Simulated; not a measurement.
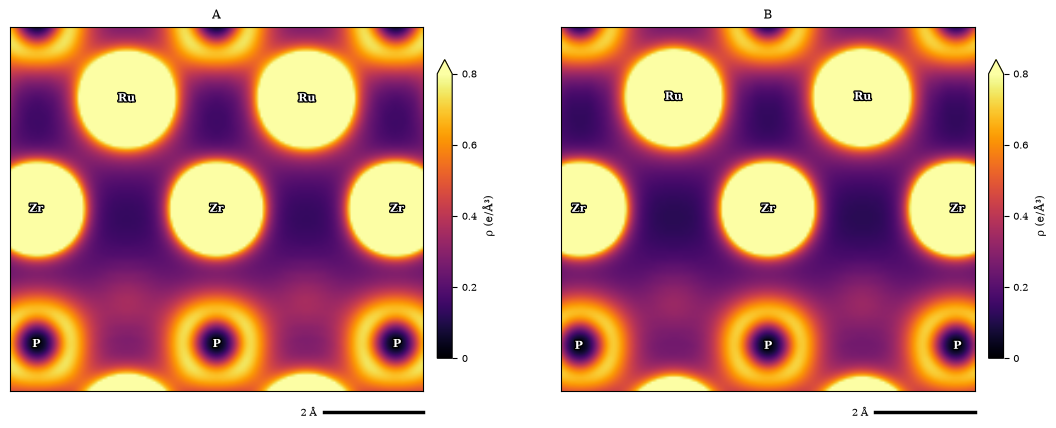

ZrPRu. The valence pseudo-density of two cells that differ in size and shape, on the (11̄0) plane of each (indices in the axes of the calculation cell), at one length scale and on one colour scale; one has 15.0 and the other 16.2 Å³ an atom.

Computed with DFT LDA, scalar-relativistic, plane waves, PAW.

The larger cell:

```xyz
9
Lattice="6.6381 0.0000 0.0000 -3.3191 5.7488 0.0000 0.0000 0.0000 3.8129" Properties=species:S:1:pos:R:3 pbc="T T T"
Zr    1.3806    2.3912    0.0000
Zr    3.8770    0.0000    0.0000
Zr   -1.9385    3.3576    0.0000
P     3.3191    1.9162    1.9064
P     0.0000    3.8325    1.9064
P     0.0000    0.0000    0.0000
Ru    2.5085    4.3449    1.9064
Ru    1.6210    0.0000    1.9064
Ru   -0.8105    1.4038    1.9064
```

The smaller cell: a = 6.549 Å, b = 6.549 Å, c = 3.633 Å, α = 90.00°, β = 90.00°, γ = 120.00°.

### Which panel shows the smaller cell, and what does the compression change?

Panel A is the smaller cell, by 7 % in volume. From the larger cell to the smaller, Zr–P goes from 2.76 to 2.72 Å, and the density at its midpoint from 0.27 to 0.29 e/Å³; the pressure goes from −19 to −5 GPa.

Timing: of two timed runs behind this (LDA single point; inputs of 9 atoms), the shorter needed 8 s of wall time and the longer 8.9 s, on 4 threads of Intel Xeon 6975P-C (Granite Rapids). Launch command: `dft run input.yaml --threads 4 --pin off --max-ram 8192MiB --backend cpu --events-out ev --progress --plain --runs-dir out`. The hosts were shared, and the program was a development build.
